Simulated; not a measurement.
Elastic-constant calculation of NaCl

System: NaCl (Fm-3m, 2 atoms in the cell).
Method: DFT, PBEsol, PAW with the program's default frozen-core files, scalar-relativistic; elastic constants from stresses of strained cells, no spin polarisation.

The structure derives from an entry of the Crystallography Open Database. It belongs to a series of runs on one base structure; here: elastic constants by PAW. Figures and captions count atoms from 1; the log counts them from 0 in places.

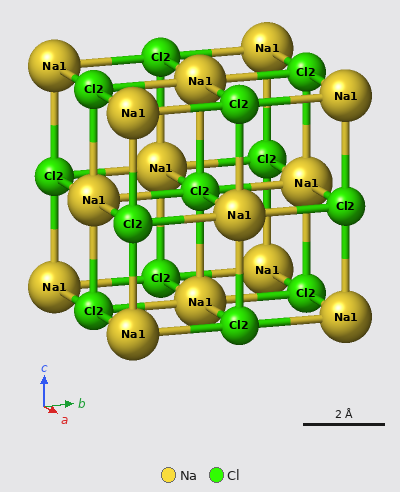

Fig. 1: The structure (ball-and-stick view of the cell 4 times as large as that of the calculation, set on its symmetry axes, seen slightly off an axis; atoms are numbered from 1 in the order of the input). Near neighbours in the crystal (not all of them lie inside the picture): Na has 6 Cl at 2.80 Å; Cl has 6 Na at 2.80 Å.

**The input**
```yaml
crystal:
  lattice:
    - [2.80095249611, 2.80095249611, 0.0]
    - [-2.80095249611, 2.80095249611, 0.0]
    - [0.0, 2.80095249611, 2.80095249611]
  atoms:
    - { symbol: Na, position: [0.0, 0.0, 0.0] }
    - { symbol: Cl, position: [0.5, 0.5, 0.0] }
kpoints:
  mp_grid: { grid: [8, 8, 8] }
scf:
  occupations: { method: fixed }
hamiltonian:
  xc: pbesol
  pseudopotentials: { kind: paw }
elastic:
  mode: relaxed_ion
  stencil: two_point
  amplitude: 0.005
```

Launched with:
```bash
dft run input.yaml --threads 1 --pin off --max-ram 3072MiB --backend cpu --events-out ev --progress --plain --runs-dir out
```

**Output**
```
Engine: dft, aarch64-unknown-linux-gnu
Pseudopotentials: kind: paw
Pseudopotential: Na, paw, valence charge 9, recommended cutoff 420 eV (normal), Na.paw
Pseudopotential: Cl, paw, valence charge 7, recommended cutoff 420 eV (normal), Cl.paw
Functional definition: PBEsol
  exchange = pbesol_x
  correlation = pbesol_c
Crystal: 2 atoms, lattice volume = 43.949 Å³
Basis set: ecut = 420 eV, 869 PW (Γ), exchange–correlation on 54×54×54 points (8 copies of the dense FFT grid, shifted against one another)
Bands: 12, of which v1, the nominal top of the filled ones, is band 8 counted from 1 (7 counted from 0)
Symmetry: 48 space group operations
Space group: Fm-3m (ITA 225), of the structure as read, at distance tolerance 3.5e-5 Å
k-points: 29 of 512
Non-local potential: Na, projectors of the file, l = 0: 3, l = 1: 2, l = 2: 1
Non-local potential: Cl, projectors of the file, l = 0: 2, l = 1: 2, l = 2: 2
PAW form: soft (Blöchl's): semilocal exchange-correlation on the pseudo side does not see the compensation charge
PAW frozen core: Na, regenerated for the run's functional, and the local potential with it (the file was generated under x = pbe(κ = 0.804, μ = 0.2195149727645171), c = pbe(β = 0.06672455060314922))
PAW frozen core: Cl, regenerated for the run's functional, and the local potential with it (the file was generated under x = pbe(κ = 0.804, μ = 0.2195149727645171), c = pbe(β = 0.06672455060314922))
PAW one-centre angular grid: Na, 110 points (default); XC on 64 Gauss nodes
PAW one-centre angular grid: Cl, 110 points (default); XC on 64 Gauss nodes
Initial density: superposition of atomic densities (neutral atoms: chi_scale 0, normalization atom), corrected by the library's trained network
Initial wavefunctions: pseudopotential atomic-orbital guess
Functional: x = pbesol(κ = 0.804, μ = 0.12345679012345678), c = pbesol(β = 0.046)
SCF iter   1: F=—  HF=-2540.289524 eV  |F-HF|=—  |Δ(HF+E_count)|=         —  Δρ=2.85e-3  dr2=3.78e-3  ethr=1.77e-3  ⟨swp⟩=4.9  Hψ=1764  notcnv=0  defer=45
preconditioner: auto → none  [insulator: Δε(μ)=4.955 eV  Ē_g=20.753 eV  n_scr=14 (ndim 8)  ℏωp=21.0 eV  f_vac=0.028  ε∞_Penn≈2.0]
SCF iter   2: F=—  HF=-2540.286852 eV  |F-HF|=—  |Δ(HF+E_count)|=   2.67e-3  Δρ=1.26e-3  dr2=9.25e-4  ethr=2.36e-5  ⟨swp⟩=2.8  Hψ=846  notcnv=0  defer=55
SCF iter   3: F=—  HF=-2540.286825 eV  |F-HF|=—  |Δ(HF+E_count)|=   2.64e-5  Δρ=9.11e-4  dr2=5.20e-4  ethr=5.78e-6  ⟨swp⟩=2.0  Hψ=525  notcnv=0  defer=55
SCF iter   4: F=—  HF=-2540.286648 eV  |F-HF|=—  |Δ(HF+E_count)|=   1.78e-4  Δρ=2.46e-4  dr2=3.32e-5  ethr=3.25e-6  ⟨swp⟩=2.0  Hψ=473  notcnv=0  defer=55
SCF iter   5: F=—  HF=-2540.286666 eV  |F-HF|=—  |Δ(HF+E_count)|=   1.81e-5  Δρ=3.52e-5  dr2=9.99e-7  ethr=2.08e-7  ⟨swp⟩=2.0  Hψ=464  notcnv=0
SCF iter   6: F=—  HF=-2540.286662 eV  |F-HF|=—  |Δ(HF+E_count)|=   4.17e-6  Δρ=8.02e-6  dr2=5.16e-8  ethr=6.25e-9  ⟨swp⟩=2.0  Hψ=432  notcnv=0
SCF iter   7: F=—  HF=-2540.286662 eV  |F-HF|=—  |Δ(HF+E_count)|=   5.72e-9  Δρ=1.29e-6  dr2=1.40e-9  ethr=3.22e-10  ⟨swp⟩=2.0  Hψ=461  notcnv=0
SCF iter   8: F=—  HF=-2540.286662 eV  |F-HF|=—  |Δ(HF+E_count)|=  1.89e-10  Δρ=1.09e-7  dr2=9.20e-12  ethr=8.73e-12  ⟨swp⟩=2.0  Hψ=456  notcnv=0
SCF iter   9: F=-2540.286662 eV  HF=-2540.286662 eV  |F-HF|=4.55e-13  |Δ(HF+E_count)|=  9.09e-13  Δρ=4.33e-9  dr2=9.28e-15  ethr=1.00e-12  ⟨swp⟩=4.1  Hψ=1809  notcnv=0
SCF 1 converged in 9 iterations: F = -2540.286662 eV  dr2 = 9.28e-15
  greatest PAW one-centre occupation: 0.999 electrons in one spin orbital (limit 2), on the Na atom at site 0 (counted from 0), in its partial waves of l = 0
Crystal: 2 atoms, lattice volume = 43.729 Å³
Symmetry: 16 space group operations
k-points: 59 of 512
Initial density: handed on by an earlier stage of this run
Initial wavefunctions: those handed on with the density
iter 1 solved again at ethr=2.15e-7 eV; its pass at ethr=3.10e-3 eV (dr2=3.44e-5 eV) is discarded
SCF iter   1: F=—  HF=-2540.286457 eV  |F-HF|=—  |Δ(HF+E_count)|=         —  Δρ=2.62e-4  dr2=3.45e-5  ethr=2.15e-7  ⟨swp⟩=2.9  Hψ=4421  notcnv=0  defer=116
preconditioner: auto → none  [insulator: Δε(μ)=5.023 eV  Ē_g=20.812 eV  n_scr=14 (ndim 8)  ℏωp=21.0 eV  f_vac=0.017  ε∞_Penn≈2.0]
SCF iter   2: F=—  HF=-2540.286472 eV  |F-HF|=—  |Δ(HF+E_count)|=   1.50e-5  Δρ=1.17e-4  dr2=4.50e-6  ethr=2.15e-7  ⟨swp⟩=2.4  Hψ=1188  notcnv=0  defer=52
SCF iter   3: F=—  HF=-2540.286468 eV  |F-HF|=—  |Δ(HF+E_count)|=   3.99e-6  Δρ=3.60e-5  dr2=4.23e-7  ethr=2.81e-8  ⟨swp⟩=2.1  Hψ=912  notcnv=0  defer=3
SCF iter   4: F=—  HF=-2540.286467 eV  |F-HF|=—  |Δ(HF+E_count)|=   9.72e-7  Δρ=5.25e-6  dr2=1.29e-8  ethr=2.64e-9  ⟨swp⟩=2.2  Hψ=1141  notcnv=0  defer=1
SCF iter   5: F=—  HF=-2540.286467 eV  |F-HF|=—  |Δ(HF+E_count)|=   1.11e-9  Δρ=1.46e-6  dr2=5.75e-10  ethr=8.07e-11  ⟨swp⟩=2.0  Hψ=938  notcnv=0  defer=1
SCF iter   6: F=—  HF=-2540.286467 eV  |F-HF|=—  |Δ(HF+E_count)|=  5.62e-10  Δρ=1.35e-7  dr2=5.61e-12  ethr=3.59e-12  ⟨swp⟩=2.0  Hψ=938  notcnv=0  defer=1
SCF iter   7: F=-2540.286467 eV  HF=-2540.286467 eV  |F-HF|=4.55e-13  |Δ(HF+E_count)|=  1.09e-11  Δρ=1.15e-8  dr2=2.03e-14  ethr=1.00e-12  ⟨swp⟩=3.0  Hψ=2826  notcnv=0
SCF 2 converged in 7 iterations: F = -2540.286467 eV  dr2 = 2.03e-14
Crystal: 2 atoms, lattice volume = 44.169 Å³
iter 1 solved again at ethr=7.41e-11 eV; its pass at ethr=3.10e-3 eV (dr2=1.19e-8 eV) is discarded
SCF iter   1: F=—  HF=-2540.286450 eV  |F-HF|=—  |Δ(HF+E_count)|=         —  Δρ=5.65e-6  dr2=1.21e-8  ethr=7.41e-11  ⟨swp⟩=2.2  Hψ=4242  notcnv=0  defer=63
preconditioner: auto → none  [insulator: Δε(μ)=4.990 eV  Ē_g=20.774 eV  n_scr=14 (ndim 8)  ℏωp=20.9 eV  f_vac=0.021  ε∞_Penn≈2.0]
SCF iter   2: F=—  HF=-2540.286481 eV  |F-HF|=—  |Δ(HF+E_count)|=   3.06e-5  Δρ=2.14e-6  dr2=1.31e-9  ethr=7.41e-11  ⟨swp⟩=2.0  Hψ=1180  notcnv=0  defer=63
SCF iter   3: F=—  HF=-2540.286481 eV  |F-HF|=—  |Δ(HF+E_count)|=  8.55e-11  Δρ=7.55e-7  dr2=1.41e-10  ethr=8.20e-12  ⟨swp⟩=2.9  Hψ=1278  notcnv=0  defer=63
SCF iter   4: F=—  HF=-2540.286481 eV  |F-HF|=—  |Δ(HF+E_count)|=  1.21e-10  Δρ=1.59e-7  dr2=4.77e-12  ethr=8.82e-13 (applied; sched 1.00e-12)  ⟨swp⟩=2.0  Hψ=908  notcnv=0  defer=63
SCF iter   5: F=—  HF=-2540.286481 eV  |F-HF|=—  |Δ(HF+E_count)|=  6.37e-12  Δρ=2.10e-8  dr2=1.02e-13  ethr=2.98e-14 (applied; sched 1.00e-12)  ⟨swp⟩=2.0  Hψ=1121  notcnv=0  defer=63
SCF iter   6: F=-2540.286481 eV  HF=-2540.286481 eV  |F-HF|=9.09e-13  |Δ(HF+E_count)|=  9.09e-13  Δρ=4.14e-9  dr2=4.25e-15  ethr=1.00e-12  ⟨swp⟩=4.0  Hψ=2360  notcnv=0
SCF 3 converged in 6 iterations: F = -2540.286481 eV  dr2 = 4.25e-15
Symmetry: 8 space group operations
k-points: 95 of 512
iter 1 solved again at ethr=8.12e-8 eV; its pass at ethr=3.10e-3 eV (dr2=1.30e-5 eV) is discarded
SCF iter   1: F=—  HF=-2540.286589 eV  |F-HF|=—  |Δ(HF+E_count)|=         —  Δρ=1.38e-4  dr2=2.90e-6  ethr=8.12e-8  ⟨swp⟩=3.0  Hψ=7221  notcnv=0  defer=189
preconditioner: auto → none  [insulator: Δε(μ)=5.001 eV  Ē_g=20.790 eV  n_scr=14 (ndim 8)  ℏωp=21.0 eV  f_vac=0.018  ε∞_Penn≈2.0]
SCF iter   2: F=—  HF=-2540.286620 eV  |F-HF|=—  |Δ(HF+E_count)|=   3.11e-5  Δρ=6.94e-5  dr2=7.74e-7  ethr=1.81e-8  ⟨swp⟩=1.5  Hψ=1249  notcnv=0  defer=46
SCF iter   3: F=—  HF=-2540.286620 eV  |F-HF|=—  |Δ(HF+E_count)|=   3.68e-7  Δρ=2.51e-6  dr2=1.68e-9  ethr=4.84e-9  ⟨swp⟩=2.1  Hψ=1369  notcnv=0  defer=3
SCF iter   4: F=—  HF=-2540.286620 eV  |F-HF|=—  |Δ(HF+E_count)|=  4.57e-10  Δρ=1.13e-6  dr2=3.43e-10  ethr=1.05e-11  ⟨swp⟩=2.0  Hψ=1897  notcnv=0  defer=3
SCF iter   5: F=—  HF=-2540.286620 eV  |F-HF|=—  |Δ(HF+E_count)|=  1.55e-10  Δρ=1.73e-7  dr2=6.94e-12  ethr=2.14e-12  ⟨swp⟩=2.0  Hψ=1900  notcnv=0  defer=3
SCF iter   6: F=—  HF=-2540.286620 eV  |F-HF|=—  |Δ(HF+E_count)|=  1.36e-12  Δρ=4.74e-8  dr2=1.15e-12  ethr=4.34e-14 (applied; sched 1.00e-12)  ⟨swp⟩=2.0  Hψ=1805  notcnv=0  defer=3
SCF iter   7: F=-2540.286620 eV  HF=-2540.286620 eV  |F-HF|=9.09e-13  |Δ(HF+E_count)|=  1.36e-12  Δρ=8.26e-9  dr2=9.93e-15  ethr=1.00e-12  ⟨swp⟩=3.0  Hψ=4022  notcnv=0
SCF 4 converged in 7 iterations: F = -2540.286620 eV  dr2 = 9.93e-15
iter 1 solved again at ethr=3.71e-12 eV; its pass at ethr=3.10e-3 eV (dr2=5.94e-10 eV) is discarded
SCF iter   1: F=—  HF=-2540.286591 eV  |F-HF|=—  |Δ(HF+E_count)|=         —  Δρ=2.09e-6  dr2=6.11e-10  ethr=3.71e-12  ⟨swp⟩=3.0  Hψ=7112  notcnv=0  defer=101
preconditioner: auto → none  [insulator: Δε(μ)=5.001 eV  Ē_g=20.791 eV  n_scr=14 (ndim 8)  ℏωp=21.0 eV  f_vac=0.018  ε∞_Penn≈2.0]
SCF iter   2: F=—  HF=-2540.286620 eV  |F-HF|=—  |Δ(HF+E_count)|=   2.97e-5  Δρ=1.16e-6  dr2=2.77e-10  ethr=3.71e-12  ⟨swp⟩=3.3  Hψ=2343  notcnv=0  defer=101
SCF iter   3: F=—  HF=-2540.286620 eV  |F-HF|=—  |Δ(HF+E_count)|=  6.50e-11  Δρ=6.73e-7  dr2=7.58e-11  ethr=1.73e-12  ⟨swp⟩=2.6  Hψ=1722  notcnv=0  defer=101
SCF iter   4: F=—  HF=-2540.286620 eV  |F-HF|=—  |Δ(HF+E_count)|=  1.49e-10  Δρ=1.20e-7  dr2=2.64e-12  ethr=4.74e-13 (applied; sched 1.00e-12)  ⟨swp⟩=2.0  Hψ=1896  notcnv=0  defer=101
SCF iter   5: F=—  HF=-2540.286620 eV  |F-HF|=—  |Δ(HF+E_count)|=  9.09e-13  Δρ=8.59e-8  dr2=1.61e-12  ethr=1.65e-14 (applied; sched 1.00e-12)  ⟨swp⟩=3.0  Hψ=1900  notcnv=0  defer=101
SCF iter   6: F=—  HF=-2540.286620 eV  |F-HF|=—  |Δ(HF+E_count)|=    0.00e0  Δρ=4.23e-8  dr2=2.85e-13  ethr=1.01e-14 (applied; sched 1.00e-12)  ⟨swp⟩=2.2  Hψ=1829  notcnv=0  defer=101
SCF iter   7: F=-2540.286620 eV  HF=-2540.286620 eV  |F-HF|=4.55e-13  |Δ(HF+E_count)|=  1.82e-12  Δρ=9.19e-9  dr2=1.33e-14  ethr=1.00e-12  ⟨swp⟩=4.0  Hψ=3312  notcnv=0
SCF 5 converged in 7 iterations: F = -2540.286620 eV  dr2 = 1.33e-14
SCF converged after 9 iterations
Free energy (F): -2540.286662 eV
Harris-Foulkes:  -2540.286662 eV  (|F-HF|=4.55e-13)
Internal energy: -2540.286662 eV  (E = F + TS)
E sigma→0 (E₀):  -2540.286662 eV
Fermi energy:    1.203671 eV
--- Per-component energies (eV) ---
  E_band       = -231.445141
  E_kinetic    = 282.627501
  E_local      = -1519.361075  (includes V_loc(G=0)·N_el)
  E_nonlocal   = 144.823287
  E_hartree    = 534.335889
  E_xc         = -145.002368
  E_vxc        = -171.859627  (∫ρ·V_xc dr)
  E_paw        = -895.323263  (= ΣΔE_a)
  E_vpaw       = -36.347085  (= ΣTr[D̂ρ^β])
  E_aug_tail   = 0.000080  (compensation charges beyond the density's cutoff)
  E_ewald      = -942.519837
  E_core_change = 0.133126  (= ΣΔE_core)
  E_smearing   = -0.000000  (= −TS)
  E_closure    = 0.000000  (closes the sum)
  Σ components = -2540.286662   (vs F -2540.286662, Δ=0.00e0)
--- Forces (eV/Å), atoms counted from 1 ---
  atom   1  Na     0.00000000     0.00000000    -0.00000000
  atom   2  Cl     0.00000000    -0.00000000    -0.00000000
  max |Σ_I F_I| component: 5.67e-30 eV/Å
--- Stress (GPa, compression-positive) ---
        0.002085      -0.000000      -0.000000
        0.000000       0.002085      -0.000000
       -0.000000      -0.000000       0.002085
  P = ⅓ Tr σ = 0.0021 GPa (0.021 kbar)
--- Band table (eV; the first three rows and the last of 29) ---
  k-point 0: bands = ["-47.3377", "-19.4163", "-19.4163", "-19.4163", "-11.4845", "1.2037", "1.2037", "1.2037", "6.2145", "12.1179", "12.1179", "12.1179"]
  k-point 1: bands = ["-47.3376", "-19.4210", "-19.4176", "-19.4176", "-11.4184", "0.7867", "1.1003", "1.1003", "6.8954", "11.2820", "12.4948", "12.4948"]
  k-point 2: bands = ["-47.3371", "-19.4304", "-19.4208", "-19.4208", "-11.2660", "0.0745", "0.8682", "0.8682", "8.2371", "10.0980", "11.9373", "13.5053"]
  k-point 28: bands = ["-47.3365", "-19.4323", "-19.4323", "-19.4279", "-11.0520", "-0.0551", "-0.0551", "0.4078", "9.9994", "10.7474", "10.7474", "12.4770"]
--- Elastic constants: 2 strain directions × 2 members + reference (group order 48) ---
  dense FFT box of the reference and of every strained cell: 27×27×27
  strains applied: 11, 23; error gains: componentwise 1.00 (the most a stress slope's error grows in a printed constant), spectral 1.73 (1 for all six strains in a standard setting)
  C = ∂σ_k/∂η_j (tension-positive GPa; Voigt order 11 22 33 23 13 12):
        54.787     11.412     11.412      0.000      0.000     -0.000
        11.412     54.787     11.412      0.000      0.000     -0.000
        11.412     11.412     54.787      0.000      0.000     -0.000
         0.000     -0.000     -0.000     12.046      0.000      0.000
        -0.000     -0.000      0.000     -0.000     12.046      0.000
         0.000     -0.000      0.000      0.000      0.000     12.046
  reference stress σ⁰ (GPa):     -0.002     -0.002     -0.002      0.000      0.000     -0.000
  C* (energy form; C + prestress term) asymmetry max|C*_kj − C*_jk| = 1.776e-15 GPa — a small one proves nothing (zero by symmetry where the batch's group is 432, −43m or m−3m); a large one is finite-difference/SCF noise where every solve meets its electron count
  moduli (Voigt/Reuss/Hill, GPa): K = 25.87/25.87/25.87   G = 15.90/14.65/15.28   E = 38.29   ν = 0.253
  mechanically stable: yes (min eigenvalue of sym C = 12.05 GPa)
  strain η (Voigt 11):  stress-route row diagonal C_11 = 54.79 GPa, energy-path curvature d²(F+E_count+ΔE)/dδ²/Ω₀ = 54.77 GPa
         δ    σ_11 (GPa)             F (eV)   n_scf  n_hpsi   n_pw
    -5.000e-3      -0.2853       -2540.2864668       7   13074    881   relax 0 steps, max|allowed force component| 3.45e-31 eV/Å
     5.000e-3       0.2625       -2540.2864810       6   11797    889   relax 0 steps, max|allowed force component| 3.85e-30 eV/Å
  strain η (Voigt 23):  stress-route row diagonal C_44 = 12.05 GPa, energy-path curvature d²(F+E_count+ΔE)/dδ²/Ω₀ = 12.05 GPa
         δ    σ_23 (GPa)             F (eV)   n_scf  n_hpsi   n_pw
    -5.000e-3      -0.0602       -2540.2866203       7   20603    883   relax 0 steps, max|allowed force component| 1.68e-30 eV/Å
     5.000e-3       0.0602       -2540.2866203       7   21256    883   relax 0 steps, max|allowed force component| 4.93e-31 eV/Å
```

**File elastic.tsv**
```
# convention: tension-positive GPa; Voigt order 11 22 33 23 13 12; engineering shear strains; stresses and constants hold the Pulay correction, whose part of sigma0, of c and of each member's stress the lines and columns named pulay_correction_..._gpa give (of
# sigma0_gpa = -2.0847186221e-3 -2.0847186221e-3 -2.0847186221e-3 9.2644447322e-17 1.8528889464e-16 -4.6322223661e-17
# pulay_correction_sigma0_gpa = -2.2422580170e-3 -2.2422580170e-3 -2.2422580170e-3 -4.2409262385e-21 -0.0000000000e0 -0.0000000000e0
# c_energy_asymmetry_gpa = 1.7763568394e-15
# group_order = 48
# error_gain_componentwise = 1.0000000000e0	error_gain_spectral = 1.7320508076e0
# k_voigt_gpa = 2.5870208660e1	k_reuss_gpa = 2.5870208660e1	k_hill_gpa = 2.5870208660e1
# g_voigt_gpa = 1.5902671903e1	g_reuss_gpa = 1.4651462331e1	g_hill_gpa = 1.5277067117e1
# youngs_gpa = 3.8293428415e1	poisson = 2.5329777378e-1
# min_eigenvalue_gpa = 1.2046050213e1	stable = true
# k	c_k1_gpa	c_k2_gpa	c_k3_gpa	c_k4_gpa	c_k5_gpa	c_k6_gpa	c_energy_k1_gpa	c_energy_k2_gpa	c_energy_k3_gpa	c_energy_k4_gpa	c_energy_k5_gpa	c_energy_k6_gpa	pulay_correction_c_k1_gpa	pulay_correction_c_k2_gpa	pulay_correction_c_k3_gpa	pulay_correction_c_k4_gpa	pu
```

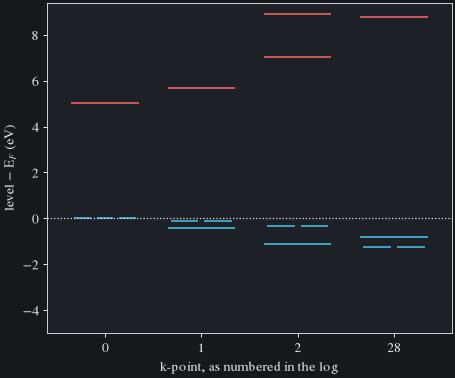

Fig. 2: Kohn–Sham levels near the Fermi level (dotted) at the few k-points that the log prints; levels within 0.02 eV of each other stand side by side. Among these points the highest filled and lowest empty levels are 5.01 eV apart, which is the gap on the mesh.

**Key numbers**

| quantity | value |
| --- | --- |
| outcome | converged |
| space group (tolerance 0.01 Å) | Fm-3m (225) |
| electrons treated | 16 |
| free energy | −2540.2867 eV |
| Fermi energy | 1.204 eV |
| gap on the k-point mesh | 5.01 eV |
| pressure | 0.00 GPa |
| largest force (length of the vector) | under 0.001 eV/Å |
| hardware | 1 thread of Arm Neoverse V1, 112 GiB of memory available, shared host |
| wall time | 11 s |
| peak memory | 0.33 GiB |
